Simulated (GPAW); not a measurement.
## A GW run on MgS (F-43m) in GPAW, with inputs changed

A base run on MgS (F-43m), then changed inputs.

Program: GPAW 26.7.0. Level of theory: LDA and many-body steps on it, plane waves. Results are calculated unless marked as measured.

## (1) Starting point

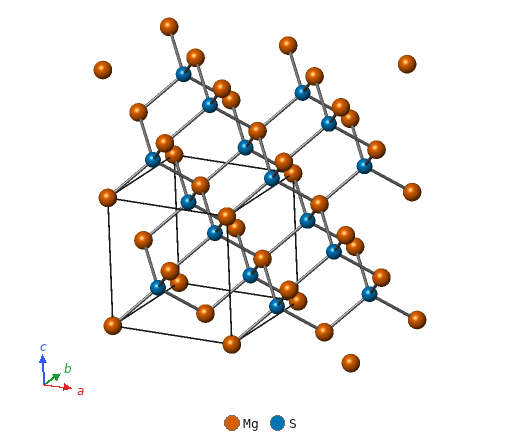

Start, viewed slightly off an axis; magnesium orange, sulfur blue. 2×1×2 cells are drawn. This picture shows the conventional cell, with its axes. Bonds to atoms that aren't drawn are left out. Some periodic images of atoms are drawn too.

As a file:

```
Mg S
1.0
     0.00000    2.83312    2.83312
     2.83312    0.00000    2.83312
     2.83312    2.83312    0.00000
Mg S
1 1
Cartesian
  0.0000 0.0000 0.0000
  4.2497 4.2497 4.2497
```

The cell and positions are those that the Materials Project relaxed with its own functionals (PBE, PBE+U or r2SCAN), kept fixed. This is not the form that MgS usually takes at ambient conditions.

## (2) Base

This step: GPAW 26.7.0; G0W0 on LDA, plane waves, PAW.

G0W0 replaces the xc potential by the self-energy, built once from these orbitals. Only a window of levels is corrected, while the sums run over the empty bands that the input names.

Input file run.py:

```python
import json
import numpy as np
from gpaw.mpi import world
from gpaw.response.g0w0 import G0W0

gw = G0W0('full.gpw',
    filename='gw',
    kpts=[0],
    bands=(6, 10),
    ecut=75,
    nbands=67,
    integrate_gamma='WS',
    ppa=True)
gw.calculate()
res = {mode: {k: v for k, v in r.items() if k != 'sigma_eskwn'}
       for mode, r in gw.all_results.items()}

if world.rank == 0:
    with open('result.json', 'w') as f:
        json.dump(res, f, default=lambda x: x.tolist())
```

Started as:

```sh
mpirun -n 4 gpaw python run.py
```

Numbers of over 12 decimals in the logs are rounded to 6 here.

Log:

```text
Using integrator: PointIntegrator
FrequencyGridDescriptor(from 0.000+0.000j to 0.000+27.211j eV, 2 points)
Nonperiodic BCs:  [False False False]
Using integrator: PointIntegrator
FrequencyGridDescriptor(from 0.000+0.000j to 0.000+27.211j eV, 2 points)
Nonperiodic BCs:  [False False False]
  ___  _ _ _
 |   || | | |
 | | || | | |
 |__ ||_____|
 |___|

BZ k-points: Symmetries present (total): 24

  [... matrices ...]
64 k-points: 4 x 4 x 4 Monkhorst-Pack grid + [1/8,1/8,1/8]
8 k-points in the irreducible part of the Brillouin zone
       k-points in crystal coordinates                weights
   0:     0.00000000    0.00000000    0.00000000          1/64
   1:     0.25000000    0.25000000    0.00000000          6/64
   2:     0.25000000    0.25000000    0.25000000          8/64
   3:     0.50000000    0.25000000   -0.25000000          6/64
   4:     0.50000000    0.25000000    0.25000000         12/64
   5:     0.50000000    0.50000000    0.00000000          3/64
   6:     0.50000000    0.50000000    0.25000000         24/64
   7:     0.50000000    0.50000000    0.50000000          4/64

Distributing spins, k-points and bands (1 x 1 x 4) over 4 processes
Number of blocks: 1

Quasi particle states:
k-points (IBZ indices): [0]
Band range: (6, 10)
  [... matrices ...]
Computational parameters:
Plane wave cut-off: 75 eV
Number of bands: 67
Coulomb cutoff: None
Broadening: 0.1 eV

fxc modes: GW
Kernel: RPA
Using Godby-Needs plasmon-pole approximation:
  Fitting energy: i*E0, E0 = 1.000 Hartree
Summing all q:

Calculating screened Coulomb potential
No Coulomb truncation
FrequencyGridDescriptor(from 0.000+0.000j to 0.000+27.211j eV, 2 points)
Removing empty qpoint cache files...

Calculating chi0 body with:
    Ground state adapter containing:
    Number of spins: 1
    Number of kpoints: 64
    Number of irreducible kpoints: 8
    Number of completely occupied states: 8
    Number of partially occupied states: 8
    Occupied states memory: 0.9765625 M / cpu

    Linear response parametrization:
    q_c: [0.0, 0.0, 0.0]
    Number of frequency points: 2
    Planewave cutoff: 75.0
    Number of bands: 67
    Number of planewaves: 65
    Broadening (eta): 1e-06
    comm.size: 4
    kncomm.size: 4
    blockcomm.size: 1

    Memory estimate of potentially large arrays:
        chi0_wGG: 0.128937 M / cpu
Integrating chi0 body.

Symmetries of q_c:
    Direct symmetries (Uq -> q): 24
    Indirect symmetries (TUq -> q): 24
In total 48 allowed symmetries.

  [... matrices ...]
8 groups of equivalent kpoints. 87.5% reduction.

Integral kind: response function
Integrating chi0 head and wings.

Symmetries of q_c:
    Direct symmetries (Uq -> q): 24
    Indirect symmetries (TUq -> q): 24
In total 48 allowed symmetries.

  [... matrices ...]
8 groups of equivalent kpoints. 87.5% reduction.

Integral kind: response function wings

Calculating chi0 body with:
    Ground state adapter containing:
    Number of spins: 1
    Number of kpoints: 64
    Number of irreducible kpoints: 8
    Number of completely occupied states: 8
    Number of partially occupied states: 8
    Occupied states memory: 0.9765625 M / cpu

    Linear response parametrization:
[... the further q-points ...]

Results:
f:      Occupation numbers
eps:     KS-eigenvalues [eV]
vxc:     KS vxc [eV]
exx:     Exact exchange [eV]
sigma:   Self-energies [eV]
dsigma:  Self-energy derivatives
Z:       Renormalization factors
qp:      QP-energies [eV]

k-point 0 (0): (0.000, 0.000, 0.000)                GW
band       f     eps     vxc     exx   sigma  dsigma       Z      qp
                                                                   GW
   6   1.000   1.541 -15.058 -18.097   2.057  -0.273   0.786   0.768
   7   1.000   1.541 -15.058 -18.097   2.057  -0.273   0.786   0.768
   8   0.000   4.716 -10.894  -6.591  -3.283  -0.217   0.822   5.554
   9   0.000   9.281 -10.602  -5.295  -3.871  -0.231   0.813  10.448
```

Run time: 6.7 s. Hardware: 4 MPI ranks of Arm Neoverse V2, shared host; peak memory 0.94 GiB.

This step gave:

| Property | Result |
| --- | --- |
| G0W0 gap on the points computed | 4.786 eV |
| least direct G0W0 gap on the computed points | 4.786 eV |
| Z at the valence top | 0.7857 |
| Z at the conduction bottom | 0.8216 |
| starting gap on the mesh | 3.176 eV |
| k of the valence top | 0, 0, 0 |
| k of the conduction bottom | 0, 0, 0 |

The gap on the mesh goes from 3.18 eV to 4.79 eV, a correction of +1.61 eV.

## (3) Correction for sheets without truncation

run.py: that of step 2 with these lines changed.

```diff
@@ -9,6 +9,7 @@
     bands=(6, 10),
-    ecut=75,
-    nbands=67,
-    integrate_gamma='WS',
-    ppa=True)
+    ecut=100,
+    nbands=103,
+    integrate_gamma='sphere',
+    ppa=True,
+    q0_correction=True)
 gw.calculate()
```

Started as:

```sh
mpirun -n 4 gpaw python run.py
```

Log:

```text
Using integrator: PointIntegrator
FrequencyGridDescriptor(from 0.000+0.000j to 0.000+27.211j eV, 2 points)
Nonperiodic BCs:  [False False False]
Using integrator: PointIntegrator
FrequencyGridDescriptor(from 0.000+0.000j to 0.000+27.211j eV, 2 points)
Nonperiodic BCs:  [False False False]

--- the script ended with ---
AssertionError
```

Wall time 12 s (4 MPI ranks); peak memory 0.54 GiB.

The run stopped with an error after 12 s.

The fault put into this input: correction for sheets without truncation.

## (4) The runs together

Times are wall times on 4 MPI ranks of Arm Neoverse V2, shared host, good to a factor of about two.

| run | mesh | bands | screening cutoff (eV) | DFT gap (eV) | gap on the mesh (eV) | direct (eV) | time |
| --- | --- | --- | --- | --- | --- | --- | --- |
| base | 4×4×4 | 67 | 75 | 3.176 | 4.786 | 4.786 | 6.7 s |

## (5) Summary of results

```yaml
base: 4.786 eV
known_limits: not at the basis limit; coarse k mesh
```

Bands and cutoff are finite, so the gap is not at the basis limit. The miss can reach some tenths of an eV and take either sign; the mesh is an error of its own. These stock PAW sets were not made for GW. In the G0W0 run levels were corrected at 1 k point alone, so a gap called «on the mesh» is the least over those, and an edge elsewhere would be missed. The 4×4×4 mesh is coarse for this cell, which bears on the long-range parts of exchange and screening.

[Paths, hosts, dates, memory and timing lines, banners, echoed tables and standing remarks are left out of the program output.]

[Logs are printed without paths, hosts, clocks, repeated set-up lines and the standing remarks that a program may print on its own settings, such as how far it seeks lower states.]

[Runs of the session that timed out or met a known fault of the program may be left out.]

[Hosts, paths, dates, database ids (printed as entryN), source tags and the programs' standing remarks are cut or masked in the printed files.]
